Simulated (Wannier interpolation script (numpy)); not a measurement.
# Spin Hall conductivity of AlRh by two programs

AlRh, cubic, space group Pm3̄m (No. 221), a = 2.977 Å. The same cell went through two programs with PBE and spin–orbit coupling: the unnamed code with PAW potentials and a cutoff of 420 eV, Quantum ESPRESSO with norm-conserving potentials and 1020 eV. Both sets of Wannier functions (5 × 5 × 5 k-points) were summed by one script, so the plot compares the states and their Wannier functions, not the sum. The component σ^z_xy gives the flow along x of spin along z when the field points along y; the unit is (ħ/e) S/cm, and numbers given in ħ/2e are twice as large.

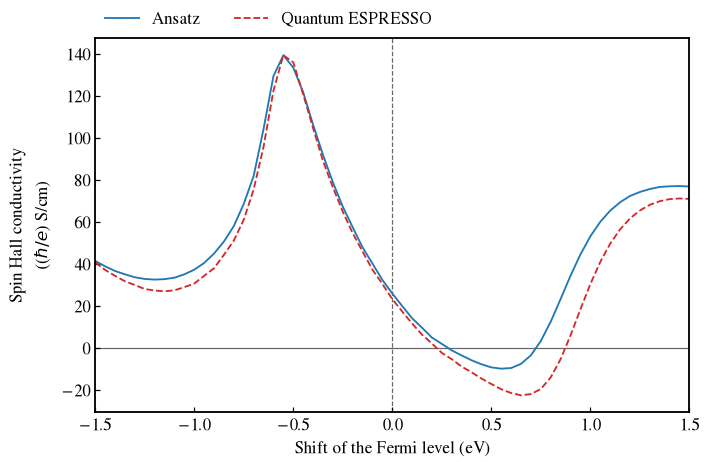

At the Fermi level the spin Hall conductivity σ^z_xy is 26 with the unnamed code and 23 (ħ/e) S/cm with Quantum ESPRESSO. Over the range shown the curves lie at most 29 (ħ/e) S/cm apart, at +0.85 eV, or 21 % of the largest value. Impurity scattering (skew scattering, side jump) isn't included. The run says nothing on whether this crystal structure is the stable one.

Unless a measurement is named, the values are calculated.

Measured cost of this study's runs, whether or not they are used above (PBE, spin-orbit, AlRh, 2 atoms), on shared hosts:

| program | run | k-mesh | cutoff | hardware | wall time |
| --- | --- | --- | --- | --- | --- |
| Wannier interpolation script | sums over meshes up to 105×105×105 | 5×5×5 | 420 eV | 2 threads of Arm Neoverse N1 | 2.3 min |
| Quantum ESPRESSO's pw.x | SCF | 7×7×7 | 1020.4 eV | 2 MPI ranks of Arm Neoverse N1 | 27 s |
| Quantum ESPRESSO's pw.x | states at fixed density | 5×5×5 | 1020.4 eV | 2 MPI ranks of Arm Neoverse N1 | 4.5 min |
| Wannier interpolation script | sums over meshes up to 105×105×105 | 5×5×5 | 1020.4 eV | 2 threads of Arm Neoverse N1 | 2 min |

Each time is that of one step. Some steps read the files of earlier runs, which need not all be listed here.
